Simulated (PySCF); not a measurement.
## CH5ClSi: excited-state calculation

CH5ClSi, computed with TDA (PBE0)/cc-pV(T+d)Z, RKS (PySCF 2.14.0).

The geometry comes from this level: PBE0-D4/def2-TZVP.

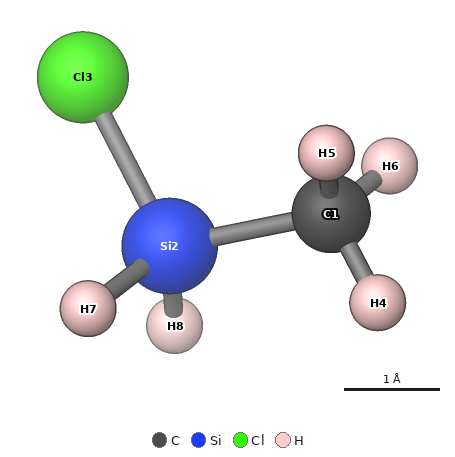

**Figure 1.** The input geometry (ball-and-stick view, seen at a tilt; atoms are numbered from 1 in the order of the input). Bond lengths as drawn: Cl–Si 2.06 Å, C–H 1.09 Å, C–Si 1.86 Å and H–Si 1.48 Å.

**Key numbers**

```json
{"quantity": "outcome", "value": "converged"}
{"quantity": "total energy", "value": "−790.588975 hartree"}
{"quantity": "basis functions", "value": "178"}
{"quantity": "HOMO", "value": "−8.75 eV"}
{"quantity": "LUMO", "value": "0.48 eV"}
{"quantity": "dipole moment", "value": "1.88 D"}
{"quantity": "lowest excitation", "value": "7.69 eV"}
{"quantity": "hardware", "value": "1 thread of Arm Neoverse V1, 24 GiB of memory available, shared host"}
{"quantity": "wall time", "value": "7 min"}
{"quantity": "peak memory", "value": "1.8 GiB"}
```

**Input (job.py)**
```python
from pyscf import gto, dft, tdscf

mol = gto.M(
    atom='''
C     -1.156512     1.484191    -0.326923
Si     0.830913    -1.377232     0.093163
Cl     3.567803    -0.687671     2.779976
H     -2.610279     1.131757    -1.752910
H     -0.012283     3.085356    -0.945997
H     -2.089659     1.993283     1.441483
H      2.152587    -2.070195    -2.279577
H     -0.682569    -3.559488     0.990783
''',
    max_memory=1860,
    basis='cc-pv(t+d)z',
    verbose=4,
    unit='bohr',
)

myscf = dft.RKS(mol, xc='pbe0')
myscf.grids.level = 4
myscf.conv_tol = 1e-10
myscf.kernel()
if not myscf.converged:
    myscf = myscf.newton().run(myscf.mo_coeff, myscf.mo_occ)

etot = myscf.e_tot
print('E(%s) = %.9f' % ('PBE0', etot))

td = myscf.TDA()
td.nstates = 3
td.kernel()
td.analyze()
roots = td.e * 27.211386
osc = td.oscillator_strength()
print('state   eV      nm      f')
for i, (w, f) in enumerate(zip(roots, osc), 1):
    print('%3d %9.4f %8.1f %9.5f' % (i, w, 1239.842 / w, f))
```

Launched with:
```bash
OMP_NUM_THREADS=1 python job.py
```

**Log**
```
PySCF version 2.14.0

[INPUT] num. atoms = 8
[INPUT] num. electrons = 42
[INPUT] charge = 0
[INPUT] spin (= nelec alpha-beta = 2S) = 0
[INPUT] symmetry False subgroup None
[INPUT] Mole.unit = bohr
[INPUT] Symbol           X                Y                Z      unit          X                Y                Z       unit  Magmom
[INPUT]  1 C     -0.611999794556   0.785400053853  -0.173000201326 AA   -1.156512000000   1.484191000000  -0.326923000000 Bohr   0.0
[INPUT]  2 Si     0.439700223857  -0.728799788550   0.049299736501 AA    0.830913000000  -1.377232000000   0.093163000000 Bohr   0.0
[INPUT]  3 Cl     1.888000040652  -0.363899821811   1.471099946105 AA    3.567803000000  -0.687671000000   2.779976000000 Bohr   0.0
[INPUT]  4 H     -1.381300160943   0.598900012699  -0.927600024794 AA   -2.610279000000   1.131757000000  -1.752910000000 Bohr   0.0
[INPUT]  5 H     -0.006499883682   1.632700082775  -0.500600053999 AA   -0.012283000000   3.085356000000  -0.945997000000 Bohr   0.0
[INPUT]  6 H     -1.105799921394   1.054799938514   0.762799953529 AA   -2.089659000000   1.993283000000   1.441483000000 Bohr   0.0
[INPUT]  7 H      1.139099984923  -1.095500016161  -1.206300198937 AA    2.152587000000  -2.070195000000  -2.279577000000 Bohr   0.0
[INPUT]  8 H     -0.361199959680  -1.883599932143   0.524299784567 AA   -0.682569000000  -3.559488000000   0.990783000000 Bohr   0.0

nuclear repulsion = 147.705948749389
number of shells = 27
number of NR pGTOs = 250
number of NR cGTOs = 178
basis = cc-pv(t+d)z
ecp = {}

******** <class 'pyscf.dft.rks.RKS'> ********
method = RKS
initial guess = minao
damping factor = 0
level_shift factor = 0
DIIS = <class 'pyscf.scf.diis.CDIIS'>
diis_start_cycle = 1
diis_space = 8
diis_damp = 0
SCF conv_tol = 1e-10
SCF conv_tol_grad = None
SCF max_cycles = 50
direct_scf = True
direct_scf_tol = 1e-13
XC library pyscf.dft.libxc version 7.0.0
    S. Lehtola, C. Steigemann, M. J.T. Oliveira, and M. A.L. Marques.,  SoftwareX 7, 1–5 (2018)
XC functionals = pbe0
radial grids:
    Treutler-Ahlrichs [JCP 102, 346 (1995); DOI:10.1063/1.469408] (M4) radial grids

becke partition: Becke, JCP 88, 2547 (1988); DOI:10.1063/1.454033
pruning grids: <function nwchem_prune>
grids dens level: 4
symmetrized grids: False
atomic radii adjust function: <function treutler_atomic_radii_adjust>
small_rho_cutoff = 0
Set gradient conv threshold to 1e-05
Initial guess from minao.
tot grids = 164760
init E= -790.563384753792
  HOMO = -0.346262230488326  LUMO = -0.0254539469890798  gap/eV = 8.72964
cycle= 1 E= -790.558539750345  delta_E= 0.00485  |g|= 0.351  |ddm|= 4.92
  HOMO = -0.282406629554201  LUMO = 0.0202036447266973  gap/eV = 8.23444
cycle= 2 E= -790.554448741909  delta_E= 0.00409  |g|= 0.372  |ddm|= 1.21
  HOMO = -0.318132208678156  LUMO = 0.0194928491751618  gap/eV = 9.18725
cycle= 3 E= -790.588830734254  delta_E= -0.0344  |g|= 0.0237  |ddm|= 0.604
  HOMO = -0.322272387093469  LUMO = 0.0170237977812757  gap/eV = 9.23272
cycle= 4 E= -790.588951171611  delta_E= -0.00012  |g|= 0.0104  |ddm|= 0.0487
  HOMO = -0.321368200537201  LUMO = 0.0177482618174896  gap/eV = 9.22783
cycle= 5 E= -790.588974146206  delta_E= -2.3e-05  |g|= 0.00155  |ddm|= 0.0145
  HOMO = -0.321513167292225  LUMO = 0.017805589182073  gap/eV = 9.23333
cycle= 6 E= -790.588974585076  delta_E= -4.39e-07  |g|= 0.000491  |ddm|= 0.00292
  HOMO = -0.321484107753564  LUMO = 0.0177847857046007  gap/eV = 9.23198
cycle= 7 E= -790.588974644835  delta_E= -5.98e-08  |g|= 0.000168  |ddm|= 0.000949
  HOMO = -0.321474131618431  LUMO = 0.0177932599757185  gap/eV = 9.23194
cycle= 8 E= -790.588974651657  delta_E= -6.82e-09  |g|= 1.73e-05  |ddm|= 0.000252
  HOMO = -0.32147665260048  LUMO = 0.0177917932521527  gap/eV = 9.23196
cycle= 9 E= -790.588974651727  delta_E= -7e-11  |g|= 5.83e-06  |ddm|= 3.59e-05
  HOMO = -0.321475830474999  LUMO = 0.0177922114905158  gap/eV = 9.23195
```

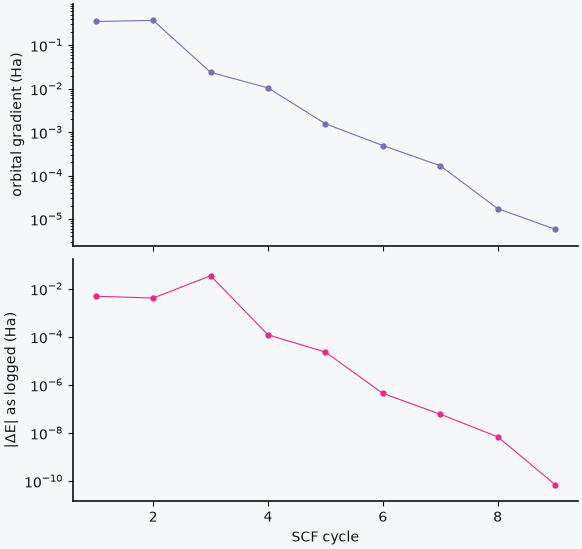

**Figure 2.** Convergence of the self-consistent field: orbital gradient and size of the energy change against the SCF cycle. The residual falls almost steadily, with no more than small rises.

```
Extra cycle  E= -790.588974651731  delta_E= -3.41e-12  |g|= 5.17e-06  |ddm|= 1.29e-05
converged SCF energy = -790.588974651731
E(PBE0) = -790.588974652

******** <class 'pyscf.tdscf.rks.TDA'> for <class 'pyscf.dft.rks.RKS'> ********
nstates = 3 singlet
deg_eia_thresh = 1.000e-03
wfnsym = None
conv_tol = 1e-05
eigh lindep = 1e-12
eigh level_shift = 0
eigh max_cycle = 100

Excitation energies (eV)
[7.69304138 7.72262158 8.36427866]

** Singlet excitation energies and oscillator strengths **
      20 -> 22        0.69550
      20 -> 23       -0.10825
      21 -> 22       -0.69800
      20 -> 22       -0.10363
      20 -> 23       -0.68427

** Transition electric dipole moments (AU) **
state          X           Y           Z        Dip. S.      Osc.
  1        -0.1185     -0.0623      0.1363      0.0365      0.0069
  2        -0.0457     -0.1564     -0.1114      0.0390      0.0074
  3         0.0844      0.0445     -0.0972      0.0186      0.0038

** Transition velocity dipole moments (imaginary part, AU) **
state          X           Y           Z        Dip. S.      Osc.
  1        -0.0618     -0.0326      0.0712      0.0100      0.0235
  2         0.0053     -0.0878     -0.0356      0.0090      0.0212
  3         0.0144      0.0076     -0.0166      0.0005      0.0012

** Transition magnetic dipole moments (imaginary part, AU) **
state          X           Y           Z
  1        -0.3691      1.1577      0.2094
  2        -0.6479     -0.3424      0.7477
  3        -0.9377      0.2212     -0.7117
state   eV      nm      f
  1    7.6930    161.2   0.00688
  2    7.7226    160.5   0.00737
  3    8.3643    148.2   0.00380
```

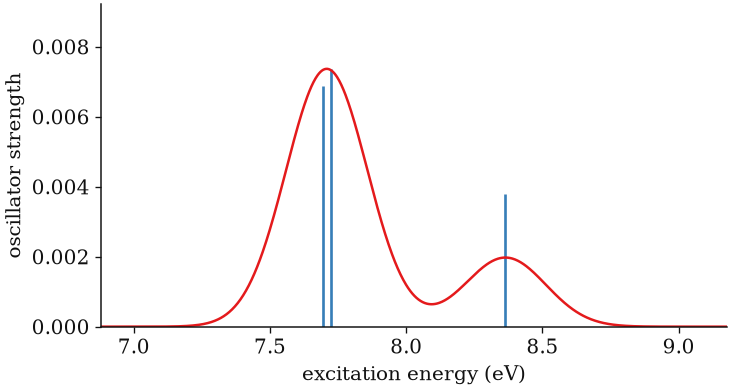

**Figure 3.** Computed excitations as sticks (degenerate states added up, dark ones marked on the axis), with a Gaussian envelope of 0.35 eV full width at half maximum, scaled to the tallest. Of the 3 states the lowest lies at 7.69 eV (f = 0.007); the strongest line is at 7.72 eV, or 161 nm (f = 0.007).

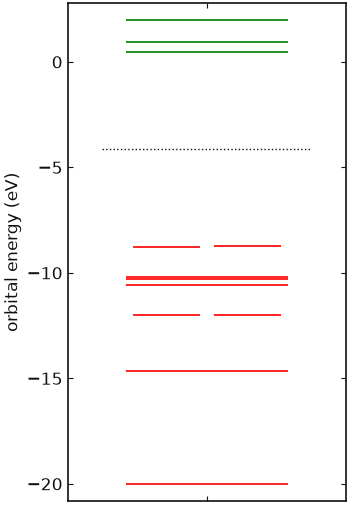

**Figure 4.** Orbital energies near the frontier; the dotted line parts filled from empty levels, and levels within 0.02 eV of each other stand side by side. Highest filled −8.75 eV, lowest empty 0.48 eV, 9.23 eV apart.
